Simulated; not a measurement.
# Single-point calculation, with input and output: C4H6MoO4S4

The run: single-point calculation of C4H6MoO4S4 (cis-MoO2(S2COMe)2). Method and program: RKS SPW92 (LDA)/def2-TZVP.

The geometry comes from this level: PBE-D4/def2-SVP.

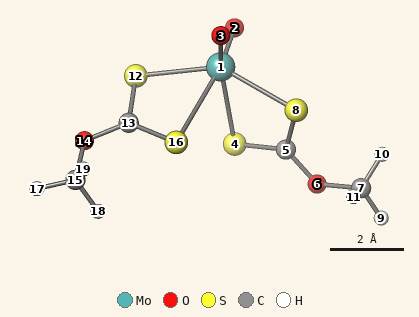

Figure 1. The structure as given in the input (ball-and-stick view, seen at a tilt; atoms are numbered from 1 in the order of the input). Sticks mark near contacts. Bond lengths as drawn: C–H 1.10 to 1.11 Å, C–O 1.33 to 1.44 Å, C–S 1.69 to 1.74 Å, Mo–O 1.70 to 1.71 Å and Mo–S 2.47 to 2.78 Å.

**Input file**
```yaml
crystal:
  periodic: [false, false, false]
  atoms:
    - {symbol: Mo, position_ang: [0.606927, -0.295593, 2.003671]}
    - {symbol: O, position_ang: [-0.151557, -0.600961, 3.495583]}
    - {symbol: O, position_ang: [2.221688, 0.153943, 2.315922]}
    - {symbol: S, position_ang: [-1.795275, -0.262626, 0.714256]}
    - {symbol: C, position_ang: [-1.522312, 1.400794, 0.697674]}
    - {symbol: O, position_ang: [-2.439910, 2.208316, 0.183275]}
    - {symbol: C, position_ang: [-2.219426, 3.627503, 0.192485]}
    - {symbol: S, position_ang: [-0.025706, 2.016675, 1.340076]}
    - {symbol: H, position_ang: [-3.129673, 4.075214, -0.243250]}
    - {symbol: H, position_ang: [-2.069939, 3.990684, 1.229965]}
    - {symbol: H, position_ang: [-1.332292, 3.888413, -0.420164]}
    - {symbol: S, position_ang: [0.629908, -2.666468, 1.321223]}
    - {symbol: C, position_ang: [1.140196, -2.204729, -0.275334]}
    - {symbol: O, position_ang: [1.369954, -3.219203, -1.098290]}
    - {symbol: C, position_ang: [1.780662, -2.930772, -2.443956]}
    - {symbol: S, position_ang: [1.287731, -0.573433, -0.673448]}
    - {symbol: H, position_ang: [1.906394, -3.912090, -2.934058]}
    - {symbol: H, position_ang: [1.007036, -2.328730, -2.963125]}
    - {symbol: H, position_ang: [2.735605, -2.366927, -2.442485]}
basis:
  gaussian: {orbitals: def2-TZVP, fitting: {mean_field: def2-universal-jkfit}, initial_orbitals: start.molden}
hamiltonian: {xc: lda}
scf: {omitted_lower_state_checks: [starts]}
output: {orbitals: {seedname: orbitals}}
```

Hardware: 2 CPU threads and a GPU, shared host.

Command:
```bash
dft run in.yaml --threads 2 --pin off --events-out ev --progress --plain --max-ram 32768MiB --backend cuda --devices 0, --max-vram 18GiB
```

**Output**
```
Functional definition: SPW92
  name "SPW92"
  cite "Dirac, Proc. Camb. Phil. Soc. 26, 376 (1930) doi:10.1017/S0305004100016108"
  cite "Slater, Phys. Rev. 81, 385 (1951) doi:10.1103/PhysRev.81.385"
  cite "Perdew & Wang, Phys. Rev. B 45, 13244 (1992) doi:10.1103/PhysRevB.45.13244"
  exchange = slater_x
  correlation = pw_c
these checks for a lower state are left out or cut short: starts
1483 factors; integrals over basis functions are off by at most 1.2e0 eV
mean field evaluation 1: about -57394.3085 eV, gradient 6.4e1 eV
mean field evaluation 2: about -57395.5291 eV, gradient 1.8e0 eV
mean field evaluation 4: about -57395.5533 eV, gradient 7.6e-2 eV
mean field -57395.55334778 eV, -2109.2476814277 hartree, gradient 5.2e-5 eV, S^2 0.000000; 0 other end points of the search recorded, 0 dependent functions left out
reference -57395.55341650 eV, -2109.2476839531 hartree; 70, 70 occupied and 402, 402 virtual orbitals, 1483 factors
Total energy: -57395.55341650 eV, -2109.2476839531 hartree
Checks for a lower state left out: starts
```

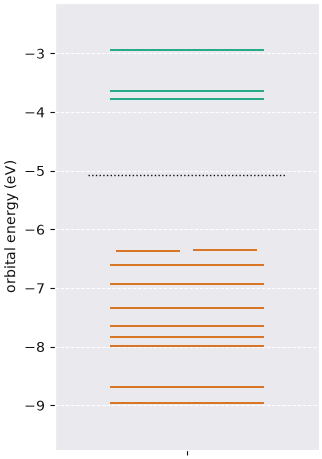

Figure 2. Orbital energies near the frontier; the dotted line parts filled from empty levels, and levels within 0.02 eV of each other stand side by side. Highest filled −6.36 eV, lowest empty −3.78 eV, 2.58 eV apart.

**Key numbers**

- outcome: converged
- total energy: −57395.5534 eV
- SCF solution under orbital rotations: stable
- HOMO: −6.36 eV
- LUMO: −3.78 eV
- wall time: 7 s (CPU time 4.8 s)
- peak memory: 0.94 GiB

Hardware used: one NVIDIA H100 GPU, with 2 threads of AMD EPYC 7R13. The machine and GPU were shared, and the program was a development build.
